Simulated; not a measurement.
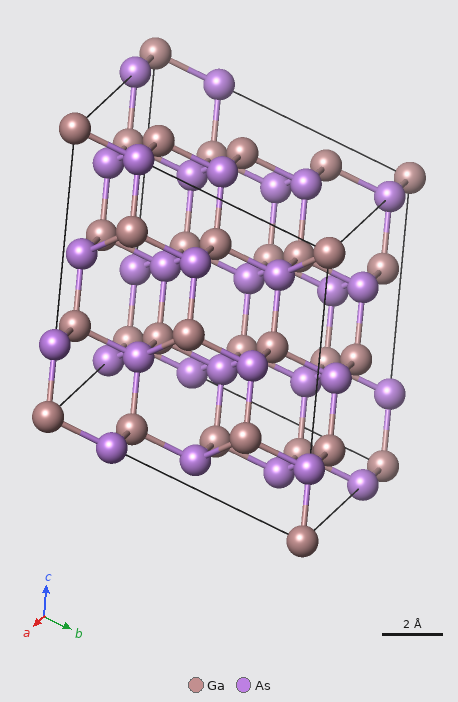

The structure (ball-and-stick view of the cell of the calculation, seen slightly off an axis). Near neighbours in the crystal (not all of them lie inside the picture): Ga has 4 As at 2.43 Å; As has 4 Ga at 2.43 Å.

# Run report: GaAs, single-point calculation (part 1 of 2)

- system: GaAs (F-43m, 32 atoms in the cell)
- method: DFT, LDA, plane waves, PAW, no spin polarisation

The structure derives from a Materials Project entry. It belongs to a series of runs on one base structure; here: the perfect crystal in a cell of 32 atoms.

The program's output:
```
Engine: dft, aarch64-unknown-linux-gnu
Pseudopotentials: kind: paw
Pseudopotential: Ga, paw, valence charge 13, recommended cutoff 420 eV (normal), Ga.paw
Pseudopotential: As, paw, valence charge 15, recommended cutoff 420 eV (normal), As.paw
Functional definition: SPW92
  exchange = slater_x
  correlation = pw_c
Crystal: 32 atoms, lattice volume = 703.737 Å³
Basis set: ecut = 420 eV, 13811 PW (Γ), exchange–correlation on 144×144×144 points (8 copies of the dense FFT grid, shifted against one another)
Bands: 269, of which v1, the nominal top of the filled ones, is band 224 counted from 1 (223 counted from 0)
Symmetry: 384 space group operations
Space group: F-43m (ITA 216), of the structure as read, at distance tolerance 8.9e-5 Å
k-points: 4 of 27 (time reversal used)
Non-local potential: Ga, projectors of the file, l = 0: 2, l = 1: 2, l = 2: 3, l = 3: 1
Non-local potential: As, projectors of the file, l = 0: 2, l = 1: 2, l = 2: 3, l = 3: 1
PAW form: soft (Blöchl's): semilocal exchange-correlation on the pseudo side does not see the compensation charge
PAW frozen core: Ga, regenerated for the run's functional, and the local potential with it (the file was generated under x = pbe(κ = 0.804, μ = 0.2195149727645171), c = pbe(β = 0.06672455060314922))
PAW frozen core: As, regenerated for the run's functional, and the local potential with it (the file was generated under x = pbe(κ = 0.804, μ = 0.2195149727645171), c = pbe(β = 0.06672455060314922))
PAW one-centre angular grid: Ga, 590 points (default); XC on 64 Gauss nodes
PAW one-centre angular grid: As, 590 points (default); XC on 64 Gauss nodes
Initial density: superposition of atomic densities (neutral atoms: chi_scale 0, normalization atom), corrected by the library's trained network
Initial wavefunctions: pseudopotential atomic-orbital guess
Functional: x = slater, c = lda
SCF iter   1: F=—  HF=-135700.796589 eV  |F-HF|=—  |Δ(HF+E_count)|=         —  Δρ=5.28e-3  dr2=1.22e-1  ethr=1.77e-3  ⟨swp⟩=6.0  Hψ=3564  notcnv=0  defer=9
preconditioner: auto → Resta (q_TF=auto, 2.530 Å⁻¹)  ε∞=3.7  [insulator: Δε(μ)=0.459 eV  Ē_g=14.572 eV  σ=0.020 eV  W_gap=1.00  n_scr=200 (ndim 8)  ℏωp=23.8 eV  f_vac=0.083  D(μ)=0.00/eV (n_scr^D=0)  ε∞_Penn≈3.7]
SCF iter   2: F=—  HF=-135700.745148 eV  |F-HF|=—  |Δ(HF+E_count)|=   5.14e-2  Δρ=2.82e-3  dr2=3.12e-2  ethr=2.71e-5  ⟨swp⟩=3.0  Hψ=2159  notcnv=0  defer=157
SCF iter   3: F=—  HF=-135700.741056 eV  |F-HF|=—  |Δ(HF+E_count)|=   4.09e-3  Δρ=6.03e-4  dr2=2.11e-3  ethr=6.97e-6  ⟨swp⟩=2.0  Hψ=1108  notcnv=0  defer=121
automatic band count: iteration 3 solves 260 bands in place of 269: the levels show a gap, and the empty bands left out lie too high to hold charge; the band table lists the bands solved (type scf.n_extra_bands for more)
SCF iter   4: F=—  HF=-135700.741035 eV  |F-HF|=—  |Δ(HF+E_count)|=   2.04e-5  Δρ=1.45e-4  dr2=2.19e-4  ethr=4.71e-7  ⟨swp⟩=2.0  Hψ=1815  notcnv=0  defer=121
SCF iter   5: F=—  HF=-135700.740934 eV  |F-HF|=—  |Δ(HF+E_count)|=   1.01e-4  Δρ=8.07e-5  dr2=3.84e-5  ethr=4.89e-8  ⟨swp⟩=2.0  Hψ=1814  notcnv=0  defer=121
SCF iter   6: F=—  HF=-135700.741115 eV  |F-HF|=—  |Δ(HF+E_count)|=   1.81e-4  Δρ=2.60e-5  dr2=3.98e-6  ethr=8.57e-9  ⟨swp⟩=2.0  Hψ=1495  notcnv=0  defer=121
SCF iter   7: F=—  HF=-135700.741114 eV  |F-HF|=—  |Δ(HF+E_count)|=   9.93e-7  Δρ=7.17e-6  dr2=2.57e-7  ethr=8.88e-10  ⟨swp⟩=2.0  Hψ=1815  notcnv=0  defer=121
SCF iter   8: F=-135700.741113 eV  HF=-135700.741113 eV  |F-HF|=4.74e-9  |Δ(HF+E_count)|=   2.99e-8  Δρ=1.34e-6  dr2=9.97e-9  ethr=2.23e-11  ⟨swp⟩=8.8  Hψ=4419  notcnv=0
SCF 1 converged in 8 iterations: F = -135700.741113 eV  dr2 = 9.97e-9
  greatest PAW one-centre occupation: 0.999 electrons in one spin orbital (limit 2), on the As atom at site 31 (counted from 0), in its partial waves of l = 2
SCF converged after 8 iterations
Free energy (F): -135700.741113 eV
Harris-Foulkes:  -135700.741113 eV  (|F-HF|=4.74e-9)
Internal energy: -135700.741113 eV  (E = F + TS)
E sigma→0 (E₀):  -135700.741113 eV
Fermi energy:    8.481557 eV
--- Per-component energies (eV) ---
  E_band       = -5040.657947
  E_kinetic    = 3534.968136
  E_local      = -62203.955903  (includes V_loc(G=0)·N_el)
  E_nonlocal   = -3817.252887
  E_hartree    = 31331.613396
  E_xc         = -2373.136566
  E_vxc        = -2222.498125  (∫ρ·V_xc dr)
  E_paw        = -58666.436672  (= ΣΔE_a)
  E_vpaw       = -2995.149269  (= ΣTr[D̂ρ^β])
  E_aug_tail   = -0.001706  (compensation charges beyond the density's cutoff)
  E_ewald      = -43567.398270
  E_core_change = 60.859359  (= ΣΔE_core)
  E_smearing   = -0.000000  (= −TS)
  E_closure    = 0.000000  (closes the sum)
  Σ components = -135700.741113   (vs F -135700.741113, Δ=0.00e0)
--- Forces (eV/Å), atoms counted from 1 ---
  atom   1  Ga     0.00000000     0.00000000    -0.00000000
  atom   2  Ga     0.00000000     0.00000000    -0.00000000
  atom   3  Ga     0.00000000     0.00000000    -0.00000000
  atom   4  Ga     0.00000000     0.00000000     0.00000000
  atom   5  Ga     0.00000000     0.00000000    -0.00000000
  atom   6  Ga     0.00000000     0.00000000     0.00000000
  atom   7  Ga     0.00000000     0.00000000    -0.00000000
  atom   8  Ga     0.00000000     0.00000000    -0.00000000
  atom   9  Ga     0.00000000     0.00000000    -0.00000000
  atom  10  Ga     0.00000000     0.00000000     0.00000000
  atom  11  Ga     0.00000000     0.00000000    -0.00000000
  atom  12  Ga     0.00000000     0.00000000    -0.00000000
  atom  13  Ga     0.00000000     0.00000000    -0.00000000
  atom  14  Ga     0.00000000     0.00000000     0.00000000
  atom  15  Ga     0.00000000     0.00000000    -0.00000000
  atom  16  Ga     0.00000000     0.00000000     0.00000000
  atom  17  As    -0.00000000    -0.00000000    -0.00000000
  atom  18  As    -0.00000000    -0.00000000    -0.00000000
  atom  19  As    -0.00000000    -0.00000000    -0.00000000
  atom  20  As    -0.00000000    -0.00000000    -0.00000000
  atom  21  As    -0.00000000    -0.00000000    -0.00000000
  atom  22  As    -0.00000000     0.00000000     0.00000000
  atom  23  As    -0.00000000     0.00000000    -0.00000000
  atom  24  As    -0.00000000    -0.00000000    -0.00000000
  atom  25  As    -0.00000000     0.00000000     0.00000000
  atom  26  As    -0.00000000    -0.00000000    -0.00000000
  atom  27  As    -0.00000000    -0.00000000    -0.00000000
  atom  28  As    -0.00000000     0.00000000     0.00000000
  atom  29  As    -0.00000000    -0.00000000     0.00000000
  atom  30  As    -0.00000000     0.00000000     0.00000000
  atom  31  As    -0.00000000    -0.00000000     0.00000000
  atom  32  As    -0.00000000     0.00000000     0.00000000
  max |Σ_I F_I| component: 7.52e-17 eV/Å
--- Stress (GPa, compression-positive) ---
       -0.033247      -0.000000      -0.000000
       -0.000000      -0.033247      -0.000000
       -0.000000      -0.000000      -0.033247
  P = ⅓ Tr σ = -0.0332 GPa (-0.332 kbar)
--- Band table (eV) ---
  k-point 0: bands = ["-27.0894", "-27.0894", "-27.0894", "-27.0885", "-27.0885", "-27.0885", "-27.0880", "-27.0880", "-27.0880", "-27.0880", "-27.0880", "-27.0880", "-27.0880", "-27.0880", "-27.0880", "-27.0880", "-27.0880", "-27.0880", "-27.0877", "-27.0877", "-27.0877", "-27.0877", "-27.0877", "-27.0877", "-27.0877", "-27.0877", "-27.0877", "-27.0877", "-27.0877", "-27.0877", "-27.0874", "-27.0874", "-27.0874", "-27.0874", "-27.0874", "-27.0874", "-27.0874", "-27.0874", "-27.0874", "-27.0874",
      "-27.0874", "-27.0874", "-27.0864", "-27.0864", "-27.0864", "-27.0864", "-27.0864", "-27.0864", "-27.0780", "-27.0780", "-27.0780", "-27.0774", "-27.0774", "-27.0772", "-27.0772", "-27.0772", "-27.0772", "-27.0772", "-27.0772", "-27.0772", "-27.0772", "-27.0772", "-27.0772", "-27.0772", "-27.0772", "-27.0772", "-27.0772", "-27.0772", "-27.0772", "-27.0772", "-27.0772", "-27.0772", "-27.0772", "-27.0772", "-27.0772", "-27.0772", "-27.0772", "-27.0763", "-27.0763", "-27.0763",
      "-6.8327", "-6.8327", "-6.8327", "-6.7956", "-6.7956", "-6.7956", "-6.7956", "-6.7956", "-6.7956", "-6.7956", "-6.7956", "-6.7956", "-6.7956", "-6.7956", "-6.7956", "-6.7107", "-6.7107", "-6.7107", "-6.6855", "-6.6855", "-6.6855", "-6.6855", "-6.6855", "-6.6855", "-6.6855", "-6.6855", "-6.6855", "-6.6855", "-6.6855", "-6.6855", "-6.6832", "-6.6832", "-6.6832", "-6.6832", "-6.6832", "-6.6832", "-6.6832", "-6.6832", "-6.6832", "-6.6832",
      "-6.6832", "-6.6832", "-6.6569", "-6.6569", "-6.6569", "-6.6569", "-6.6569", "-6.6569", "-6.6548", "-6.6548", "-6.6548", "-6.6282", "-6.6282", "-6.6282", "-6.6282", "-6.6282", "-6.6282", "-6.6282", "-6.6282", "-6.6282", "-6.6282", "-6.6282", "-6.6282", "-6.6259", "-6.6259", "-6.6259", "-6.6259", "-6.6259", "-6.6259", "-6.6259", "-6.6259", "-6.6259", "-6.6259", "-6.6259", "-6.6259", "-6.6259", "-6.6259", "-6.6127", "-6.6127", "-6.6127",
      "-4.7398", "-3.0351", "-3.0351", "-3.0351", "-3.0351", "-3.0351", "-3.0351", "-3.0351", "-3.0351", "-3.0351", "-3.0351", "-3.0351", "-3.0351", "-2.1297", "-2.1297", "-2.1297", "1.2404", "1.2404", "1.2404", "2.4539", "2.4539", "2.4539", "2.4539", "2.4539", "2.4539", "2.4539", "2.4539", "2.4539", "2.4539", "2.4539", "2.4539", "4.7298", "4.7298", "4.7298", "4.7298", "4.7298", "4.7298", "4.7298", "4.7298", "4.7298",
      "4.7298", "4.7298", "4.7298", "5.4592", "5.4592", "5.4592", "5.4592", "5.4592", "5.4592", "6.9695", "6.9695", "6.9695", "6.9695", "6.9695", "6.9695", "6.9695", "6.9695", "6.9695", "6.9695", "6.9695", "6.9695", "8.2381", "8.2381", "8.2381", "8.7241", "9.5405", "9.5405", "9.5405", "9.7826", "9.7826", "9.7826", "10.9222", "10.9222", "10.9222", "10.9222", "10.9222", "10.9222", "10.9222", "10.9222", "10.9222",
      "10.9222", "10.9222", "10.9222", "11.9333", "11.9333", "11.9333", "13.8378", "13.8378", "13.8378", "13.8378", "13.8378", "13.8378", "13.8378", "13.8378", "13.8378", "13.8378", "13.8378", "13.8378", "13.9055", "13.9055"]
```

Timing: the LDA single point behind this (32 atoms in its input) took 36 s of wall time on 4 threads of Arm Neoverse V2, with a peak memory of 3.1 GiB. The command was `dft run input.yaml --threads 4 --pin off --max-ram 8192MiB --backend cpu --events-out ev --progress --plain --runs-dir out`. The host was shared, so the time is rough. The program was a development build.
